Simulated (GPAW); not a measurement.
**MgO (Fm-3m): refractive index against wavelength**

The refractive index of MgO (Fm-3m) below the direct gap (4.74 eV on the mesh) is read from one computed spectrum, n = √(Re ε).

It takes space group Fm-3m (No. 225, cubic). The conventional cell has a = 4.217 Å, b = 4.217 Å, c = 4.217 Å, α = 90.00°, β = 90.00°, γ = 90.00°. Mg on site a is surrounded by 6 O at 2.11 Å. Around O on site b lie 6 Mg at 2.11 Å.

Method: GPAW 26.7.0, PBE, RPA, k-mesh 14×14×14, local fields up to 50 eV, Lorentzian half width 0.15 eV.

Launch of the response step: `OMP_NUM_THREADS=1 python df.py`. The run took 18 s, its band step included, on 1 thread of Intel(R) Xeon(R) Platinum 8375C CPU @ 2.90GHz (Ice Lake), on a shared host.

```
wavelength (nm)  photon energy E (eV)       n
            850                 1.459  1.7557
            700                 1.771  1.7621
            633                 1.959  1.7666
            532                 2.331  1.7774
            450                 2.755  1.7931
            405                 3.061  1.8071
            365                 3.397       ?
```

In the single-oscillator model n² − 1 = E₀E_d/(E₀² − E²), so 1/(n² − 1) = E₀/E_d − E²/(E₀E_d) is linear in E².

Working, on the rows shown:

| x = E² (eV²) | y = 1/(n² − 1) |
| --- | --- |
| 2.12762 | 0.480196 |
| 3.13716 | 0.47506 |
| 3.83641 | 0.471503 |
| 5.43137 | 0.463145 |
| 7.59115 | 0.451425 |
| 9.37179 | 0.441382 |

Means: x̄ = 5.2493, ȳ = 0.46379. Σ(x − x̄)(y − ȳ) = -0.2074, Σ(x − x̄)² = 38.71. Slope = -0.2074 / 38.71 = -0.005356; intercept = ȳ − slope · x̄ = 0.4919. Turned back into n, the line misses the rows shown by at most 0.00046.

Question: Fill in the last column of the withheld row.

Answer: At x = 11.538 the line gives y = 0.4301, that is 1.8235. The run gave 1.8259, so the extrapolation is off by 0.0024, 3 % of the range in the table.

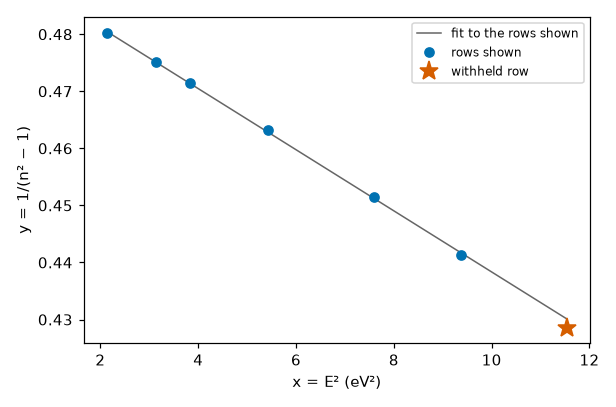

Refitted with all rows, the slope is -0.005478 and the intercept 0.49241. These give E₀ = √(intercept/−slope) = 9.48 eV and E_d = E₀/intercept = 19.3 eV; E₀ is 2.0 times the direct gap. The electronic limit at long wavelengths, without lattice vibrations, is n = √(1 + 1/intercept) = 1.741. The cell comes from an older database entry, whose edges can be off by a per cent or so. Excitons are left out; PBE gaps are as a rule too small. The values come from a sum over the points of one k-mesh and carry its error, which grows as the direct gap shrinks. This version of GPAW has incomplete matrix elements in the optical limit, which can lower ε − 1 by up to a tenth where first-row anions or d states rule. The local-field cutoff holds few shells of reciprocal vectors for this small cell, so ε∞ can read a few per cent high.

[Logs are printed without paths, hosts, clocks, repeated set-up lines and the standing remarks that a program may print on its own settings, such as how far it seeks lower states.]
